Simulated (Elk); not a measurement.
**Electronic structure of magnetic SrMn2P2**

Wanted: the exchange-split electronic structure of SrMn2P2.

Method: PBE; all-electron APW+lo, Dirac cores, scalar-relativistic bands, in Elk 11.2.3 (patched build).

## 1. Set-up

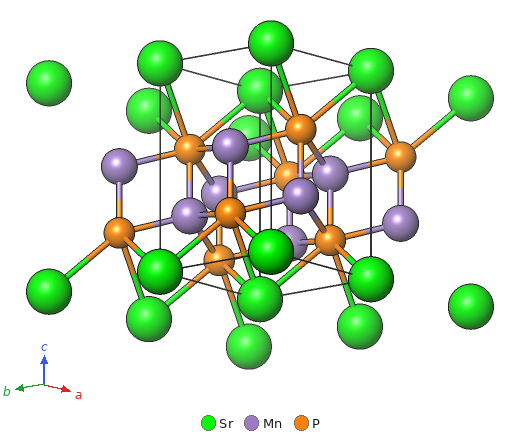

The cell as given, from a free direction (strontium green, manganese light purple, phosphorus orange). 2×2×1 cells are drawn. Bonds to atoms that aren't drawn are left out. Some periodic images of atoms are drawn too.

Coordinates:

```cif
data_structure
_symmetry_space_group_name_H-M 'P 1'
_symmetry_Int_Tables_number 1
_cell_length_a 3.8517
_cell_length_b 3.8517
_cell_length_c 7.1257
_cell_angle_alpha 90.000
_cell_angle_beta 90.000
_cell_angle_gamma 120.000
_cell_volume 91.55
loop_
_atom_site_label
_atom_site_type_symbol
_atom_site_fract_x
_atom_site_fract_y
_atom_site_fract_z
_atom_site_occupancy
Sr1 Sr 0.00000 0.00000 0.00000 1
Mn2 Mn 0.66667 0.33333 0.38777 1
Mn3 Mn 0.33333 0.66667 0.61223 1
P4 P 0.66667 0.33333 0.70594 1
P5 P 0.33333 0.66667 0.29406 1
```

The cell comes from a database of computed structures and need not be the stable phase.

## 2. Ground-state run

Bands and densities of states are read from a converged potential, so the magnetic state comes first.

This is the lowest of the starts that converged (antiferro +-).

The last three numbers of an atom's line are a seed field in its sphere. It points against the wanted moment and shrinks by the factor reducebf each loop.

elk.in reads:

```
tasks
  0

xctype
  20

reducebf
  0.5

epsengy
  1e-05

maxscl
  100

rgkmax
  7.0

nempty
  12

swidth
  0.003

lmaxi
  3

spinpol
  .true.

sppath
  './'

avec
  7.27870795991 0.00000000000 0.00000000000
  -3.63935397995 6.30354600004 0.00000000000
  0.00000000000 0.00000000000 13.46571026337

atoms
  3
  'Sr.in'
  1
  0.0000000000 0.0000000000 0.0000000000   0.000000 0.000000 0.000000
  'Mn.in'
  2
  0.6666666700 0.3333333300 0.3877740000   0.000000 0.000000 -0.175000
  0.3333333300 0.6666666700 0.6122260000   0.000000 0.000000 0.175000
  'P.in'
  2
  0.6666666700 0.3333333300 0.7059410000   0.000000 0.000000 0.000000
  0.3333333300 0.6666666700 0.2940590000   0.000000 0.000000 0.000000

ngridk
  8 8 4
```

Command:

```bash
> OMP_NUM_THREADS=4 elk
```

Numbers of over 12 decimals in the logs are rounded to 6 here.

Output:

```text
Warning(gndstate): core states of species 3 leak from the muffin-tin :   0.8808549571E-03

--- INFO.OUT ---
┌─────────────────────────┐
│ Elk code version 11.2.3 │
└─────────────────────────┘

All units are atomic (Hartree, Bohr, etc.)

┌─────────────────────────────────────────────────┐
│ Ground-state run starting from atomic densities │
└─────────────────────────────────────────────────┘

Lattice vectors :
   7.278707960       0.000000000       0.000000000
  -3.639353980       6.303546000       0.000000000
   0.000000000       0.000000000       13.46571026

Species : 1 (Sr)
 parameters loaded from : Sr.in
 name : strontium
 nuclear charge    :   -38.00000000
 electronic charge :    38.00000000
 atomic mass :    159721.4892
 muffin-tin radius :    2.600000000
 number of radial points in muffin-tin :   1193
 inner part over the whole radius :   0.9909106339E-02
 number on inner part of muffin-tin    :    847
 approximate nuclear radius :   0.8067967193E-04
 number of mesh points to nuclear radius :    415
 atomic positions (lattice), magnetic fields (Cartesian) :
  1 :   0.00000000  0.00000000  0.00000000    0.00000000  0.00000000  0.00000000

Species : 2 (Mn)
 parameters loaded from : Mn.in
 name : manganese
 nuclear charge    :   -25.00000000
 electronic charge :    25.00000000
 atomic mass :    100145.9370
 muffin-tin radius :    2.209223289
 number of radial points in muffin-tin :    993
 inner part over the whole radius :   0.9885921301E-02
 number on inner part of muffin-tin    :    698
 approximate nuclear radius :   0.7074591925E-04
 number of mesh points to nuclear radius :    332
 atomic positions (lattice), magnetic fields (Cartesian) :
  1 :  -0.33333333  0.33333333  0.38777400    0.00000000  0.00000000 -0.17500000
  2 :   0.33333333 -0.33333333 -0.38777400    0.00000000  0.00000000  0.17500000

Species : 3 (P)
 parameters loaded from : P.in
 name : phosphorus
 nuclear charge    :   -15.00000000
 electronic charge :    15.00000000
 atomic mass :    56461.71230
 muffin-tin radius :    2.025121348
 number of radial points in muffin-tin :    793
 inner part over the whole radius :   0.9854957698E-02
 number on inner part of muffin-tin    :    552
 approximate nuclear radius :   0.6081821256E-04
 number of mesh points to nuclear radius :    250
 atomic positions (lattice), magnetic fields (Cartesian) :
  1 :  -0.33333333  0.33333333 -0.29405900    0.00000000  0.00000000  0.00000000
  2 :   0.33333333 -0.33333333  0.29405900    0.00000000  0.00000000  0.00000000

Total number of atoms per unit cell :    5
Total muffin-tin volume :    233.5312778
 ratio of muffin-tin to unit cell volume :   0.3779867435

Spin treatment :
 spin-polarised
 global magnetic field (Cartesian) :    0.000000000       0.000000000       0.000000000
 collinear magnetisation in z-direction

Number of Bravais lattice symmetries :   24
Number of crystal symmetries         :   12
Crystal has inversion symmetry
Real symmetric eigensolver will be used

k-point grid :      8     8     4
k-point offset :    0.000000000       0.000000000       0.000000000
k-point set is reduced with full crystal symmetry group
Total number of k-points :       35

Muffin-tin radius times maximum |G+k| :    7.000000000
 using average radius
Maximum |G+k| for APW functions       :    3.162072684
Maximum (1/2)|G+k|²                   :    4.999351829
Maximum |G| for potential and density :    12.00000000
Constant for pseudocharge density :    8
 order of it for each species :   15  15  15
 order of it for pair densities of each species (exact exchange by exxq0 0: 15) :   13  10   7
Radial integration step length :    1

G-vector grid sizes :     28    28    54
Number of G-vectors :    17979

Maximum angular momentum used for
 APW functions            :    8
 outer part of muffin-tin :    6
 inner part of muffin-tin :    3

Number of empty states         :     60
Total number of valence states :    172
Total number of core states    :     68

Third-order local-orbitals added for an l without core states : T
Total number of local-orbitals :     64

Exchange-correlation functional :     20     0     0
 Perdew-Burke-Ernzerhof, Phys. Rev. Lett. 77, 3865 (1996)
 gradient requirement :    1
 generalised gradient approximation (GGA)

Smearing type :    3
 Fermi-Dirac
Smearing width :   0.3000000000E-02
Effective electronic temperature (K) :    947.3250744

Mixing type :    3
 Broyden mixing, J. Phys. A: Math. Gen. 17, L317 (1984)

Kohn-Sham potential initialised from atomic data

┌──────────────────────────────┐
│ Self-consistent loop started │
└──────────────────────────────┘

┌─────────────────┐
│ Loop number : 1 │
└─────────────────┘

Energies :
 Fermi                       :     0.161213
 sum of occupied eigenvalues :     -3605.3794391086
 electron kinetic            :      6308.5606665519
 core electron kinetic       :      6006.1732692414
 Coulomb                     :     -12234.660164327
 Coulomb potential           :     -9566.5374090931
 nuclear-nuclear             :     -836.49162167541
 electron-nuclear            :     -13249.522574184
 Hartree                     :      1851.3540315328
 Madelung                    :     -7451.3914597802
 xc potential                :     -347.17352534893
 xc effective B-field        :    -0.225863
 external B-field            :      0.000000
 exchange                    :     -251.26569233371
 correlation                 :     -5.376121
 electron entropic           :    -0.30708258142214E-02
 total energy                :     -6182.7443822975
 (external B-field energy excluded from total)

Density of states at Fermi energy :    108.7018684
 (states/Hartree/unit cell)

Estimated indirect band gap :   0.2173045491E-02
 from k-point 10 to k-point 9
Estimated direct band gap   :   0.2028401114E-01
 at k-point 10

Charges :
 core                        :    68.00000000
 valence                     :    50.00000000
 interstitial                :    8.690718846
 muffin-tins (core leakage)
  species : 1 (Sr)
   atom 1                    :    35.91015275     (  0.2902403400E-04)
  species : 2 (Mn)
   atom 1                    :    23.66869088     ( -0.2199023044E-06)
   atom 2                    :    23.66869088     ( -0.2199023044E-06)
  species : 3 (P)
   atom 1                    :    13.03087332     (  0.8911063930E-03)
   atom 2                    :    13.03087332     (  0.8911063930E-03)
 total in muffin-tins        :    109.3092812
 total calculated charge     :    117.9979615
 total charge                :    118.0000000
 error                       :   0.2038525860E-02

Moments :
 interstitial                :   0.4801074306E-16
 muffin-tins
  species : 1 (Sr)
   atom 1                    :  -0.2078367264E-21
  species : 2 (Mn)
   atom 1                    :    2.398469440
   atom 2                    :   -2.398469440
  species : 3 (P)
   atom 1                    :   0.1725191204E-01
   atom 2                    :  -0.1725191204E-01
 total in muffin-tins        :  -0.3469446952E-17
 total moment                :   0.4454129611E-16

[... earlier loops left out ...]

┌──────────────────┐
│ Loop number : 24 │
└──────────────────┘

Energies :
 Fermi                       :     0.279930
 sum of occupied eigenvalues :     -3593.5646422310
 electron kinetic            :      6308.4968771721
 core electron kinetic       :      6005.4276028499
 Coulomb                     :     -12233.492028254
 Coulomb potential           :     -9569.0033529799
 nuclear-nuclear             :     -836.49162167541
 electron-nuclear            :     -13244.603036483
 Hartree                     :      1847.6026299045
 Madelung                    :     -7448.9903517637
 xc potential                :     -332.77932878648
 xc effective B-field        :    -0.278837
 external B-field            :      0.000000
 exchange                    :     -251.09414463290
 correlation                 :     -5.375556
 electron entropic           :    -0.29562352535792E-02
 total energy                :     -6181.4678077100
 (external B-field energy excluded from total)

Density of states at Fermi energy :    103.1184213
 (states/Hartree/unit cell)

Estimated indirect band gap :   0.3471181290E-02
 from k-point 8 to k-point 9
Estimated direct band gap   :   0.1339181775E-01
 at k-point 3

Charges :
 core                        :    68.00000000
 valence                     :    50.00000000
 interstitial                :    9.016227172
 muffin-tins (core leakage)
  species : 1 (Sr)
   atom 1                    :    36.04640003     (  0.2855493948E-04)
  species : 2 (Mn)
   atom 1                    :    23.51699292     ( -0.2199028213E-06)
   atom 2                    :    23.51699292     ( -0.2199028213E-06)
  species : 3 (P)
   atom 1                    :    12.95169348     (  0.8808549571E-03)
   atom 2                    :    12.95169348     (  0.8808549571E-03)
 total in muffin-tins        :    108.9837728
 total calculated charge     :    117.9979966
 total charge                :    118.0000000
 error                       :   0.2003374776E-02

Moments :
 interstitial                :  -0.1959101091E-15
 muffin-tins
  species : 1 (Sr)
   atom 1                    :  -0.6789750411E-21
  species : 2 (Mn)
   atom 1                    :    2.658825901
   atom 2                    :   -2.658825901
  species : 3 (P)
   atom 1                    :   0.2793249843E-01
   atom 2                    :  -0.2793249843E-01
 total in muffin-tins        :  -0.8951173136E-15
 total moment                :  -0.1091027423E-14

┌──────────────────────────────┐
│ Self-consistent loop stopped │
└──────────────────────────────┘

Warning : core states of species 3 leak from the muffin-tin :   0.8808549571E-03

Wrote STATE.OUT
```

Run time: 3.9 min. Hardware: 4 threads of Arm Neoverse V2, shared host; peak memory 0.46 GiB.

Spin moment in the muffin-tin sphere by atom:

```tsv
atom	spin moment in the muffin-tin sphere (μB)
Sr1	0.00
Mn2	2.66
Mn3	-2.66
P4	0.03
P5	-0.03
```

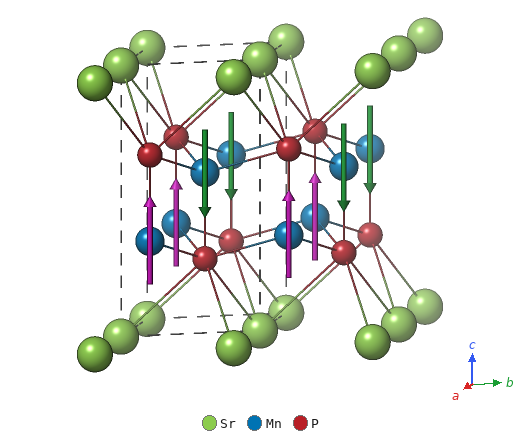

Spin moment in the muffin-tin sphere as arrows, the longest 2.66 μB. Up and down stand for the sign. Arrows give size and sign along the axis of quantisation, drawn up and down the page. The two directions have two colours. Bonds to atoms that aren't drawn are left out. 2×2×1 cells are drawn. Some periodic images of atoms are drawn too.

This step gave:

| Property | Result |
| --- | --- |
| density of states at the Fermi level | 3.790 states/eV/cell |
| moment between the spheres | 0 μB |
| magnetization | 0 μB |
| final state | antiferromagnetic |

## 3. Bands and density of states

The potential is kept. Point names follow a standard table for this cell's lattice and can differ from other conventions. The density of states is interpolated from the levels on the mesh (so its value at the Fermi level can differ from the smeared one of the ground-state run), and the bands are solved anew along a path of special points.

Changes to elk.in since step 2:

```diff
@@ -1,3 +1,5 @@
 tasks
-  0
+  10
+  20
+  15
 
@@ -45,4 +47,4 @@
   2
-  0.6666666700 0.3333333300 0.3877740000   0.000000 0.000000 -0.175000
-  0.3333333300 0.6666666700 0.6122260000   0.000000 0.000000 0.175000
+  0.6666666700 0.3333333300 0.3877740000   0.000000 0.000000 -0.000175
+  0.3333333300 0.6666666700 0.6122260000   0.000000 0.000000 0.000175
   'P.in'
@@ -54 +56,15 @@
   8 8 4
+
+wplot
+  300 60 1
+  -0.35000 0.25000
+
+plot1d
+  7 84
+  0.00000000 0.00000000 0.00000000
+  0.50000000 0.00000000 0.00000000
+  0.33333333 0.33333333 0.00000000
+  0.00000000 0.00000000 0.00000000
+  0.00000000 0.00000000 0.50000000
+  0.50000000 0.00000000 0.50000000
+  0.33333333 0.33333333 0.50000000
```

Command:

```bash
> OMP_NUM_THREADS=4 elk
```

Output:

```text
┌─────────────────────────────────┐
│ Elk code version 11.2.3 started │
└─────────────────────────────────┘

Info(readinput): the functional depends on the density's gradient
 muffin-tin radial points multiplied by    2.00000
 (not where nrmtscf is given)

┌───────────────────┐
│ Current task : 10 │
└───────────────────┘
Info(checkmt): changed muffin-tin radius of species 2 (Mn) from   2.4000 to   2.2092
Info(checkmt): changed muffin-tin radius of species 3 (P) from   2.2000 to   2.0251

Info(writedos):
 Total density of states written to TDOS.OUT

 Partial density of states written to PDOS_Sss_Aaaaa.OUT
 for all species and atoms

 Spin-quantisation axis :    0.000000000       0.000000000       1.000000000

 Eigenvalues of a random matrix symmetrised with the site
 symmetries in the Yₗₘ basis written to ELMIREP.OUT for all
 species and atoms. Degenerate eigenvalues correspond to
 irreducible representations of each site symmetry group

 Interstitial density of states written to IDOS.OUT

 Fermi energy is at zero in plots

 DOS units are states/Hartree/unit cell

┌───────────────────┐
│ Current task : 20 │
└───────────────────┘

Info(bandstr):
 Band structure plot written to BAND.OUT

 Fermi energy is at zero in plot

 Vertex location lines written to BANDLINES.OUT

┌───────────────────┐
│ Current task : 15 │
└───────────────────┘

Info(writelsj):
 muffin-tin L, S and J expectation values written to LSJ.OUT

┌──────────────────┐
│ Elk code stopped │
└──────────────────┘
```

It took 68 s on 4 threads; peak memory 0.75 GiB.

Electronic bands along the path, in eV, zero at the Fermi level; # counts the bands kept:

```tsv
point	up #10	up #11	up #12	up #13	down #10	down #11	down #12	down #13
Γ	0.36	0.36	1.47	1.72	0.36	0.36	1.47	1.72
M	-0.95	-0.93	-0.21	0.64	-0.95	-0.93	-0.21	0.64
K	-1.31	-0.98	0.09	0.34	-1.31	-0.98	0.09	0.34
Γ	0.36	0.36	1.47	1.72	0.36	0.36	1.47	1.72
A	0.26	0.26	0.84	1.72	0.26	0.26	0.84	1.72
L	-1.12	-0.86	0.41	0.50	-1.12	-0.86	0.41	0.50
H	-1.34	-1.05	0.01	0.70	-1.34	-1.05	0.01	0.70
```

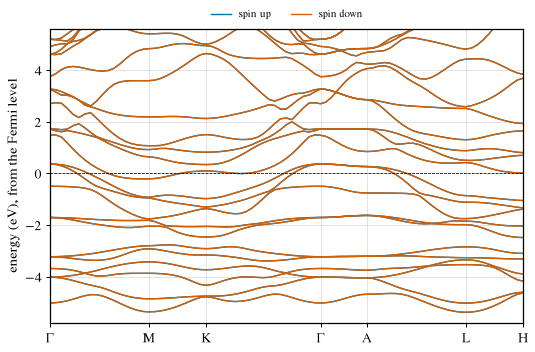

Electronic bands along the path; the two colours are the two spins.

The density of states has structure finer than the step of the table below, so its rows give means over 1 eV, whole bins alone (the curve runs from -9.52 to 6.75 eV). Peaks (eV: height): up = down -4.8: 4.40, -3.6: 4.59, -3.3: 5.18, -2.0: 5.71; Sr1 p up = Sr1 p down -4.8: 0.0416, -3.6: 0.055, -3.3: 0.0477, 4.3: 0.0376; Mn2 d up -3.6: 1.40, -3.3: 1.22, -2.0: 2.90, -0.8: 1.58; Mn2 d down 0.1: 1.55, 0.6: 1.30, 1.0: 2.04, 1.4: 1.57; P4 p up -4.8: 0.498, -3.6: 0.543, -3.3: 0.834, -2.9: 0.659.

Table of density of states by energy, zero at the Fermi level; means over each step; values in states/eV/cell:

```tsv
energy (eV)	up = down	Sr1 p up = Sr1 p down	Mn2 d up	Mn2 d down	P4 p up	P4 p down
-6	0	0	0	0	0	0
-5	1.79	0.0138	0.216	0.0617	0.173	0.232
-4	2.03	0.0175	0.605	0.0934	0.206	0.260
-3	2.18	0.0183	0.529	0.177	0.355	0.196
-2	2.37	0.0103	1.28	0.257	0.120	0.0432
-1	2.06	0.00995	0.955	0.352	0.0301	0.0918
0	1.42	0.00450	0.269	0.643	0.00877	0.0411
1	2.49	0.00875	0.237	1.35	0.0371	0.0735
2	1.38	0.00534	0.161	0.649	0.0616	0.0595
3	0.936	0.00561	0.0633	0.271	0.0606	0.0359
4	1.20	0.0187	0.0801	0.186	0.0553	0.0553
5	1.09	0.0105	0.0457	0.0870	0.0262	0.0266
6	2.10	0.0209	0.0843	0.179	0.0467	0.0505
```

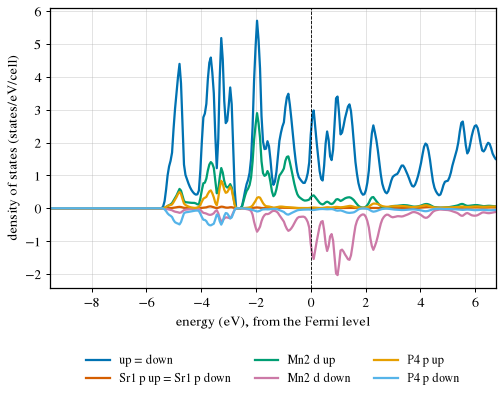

Density of states against energy. Down spins are drawn negative.

## 4. Results

```yaml
state: antiferromagnetic
largest_moment: 2.66 μB
```

**Reading.** Right at the Fermi level (the table gives means over its steps) the density of states is 2.2 states/eV a cell for spin up and 2.2 for spin down. Within the window shown, the centres of the Mn2 d states of the two spins lie 2.4 eV apart, a rough measure of the splitting of the spins. The state is the lowest of the starts that converged. These are Kohn–Sham levels without spin–orbit coupling.

[Logs and program files are shortened in this print: banners, set-up blocks, solver, clock and traceback lines can be left out without a mark of their own.]

[Logs are printed without paths, hosts, clocks, repeated set-up lines and the standing remarks that a program may print on its own settings, such as how far it seeks lower states.]

[Hosts, paths, dates, database ids (printed as entryN), source tags and the programs' standing remarks are cut or masked in the printed files.]

[Where a cell is said to come from a database of computed structures, the database is the Materials Project.]
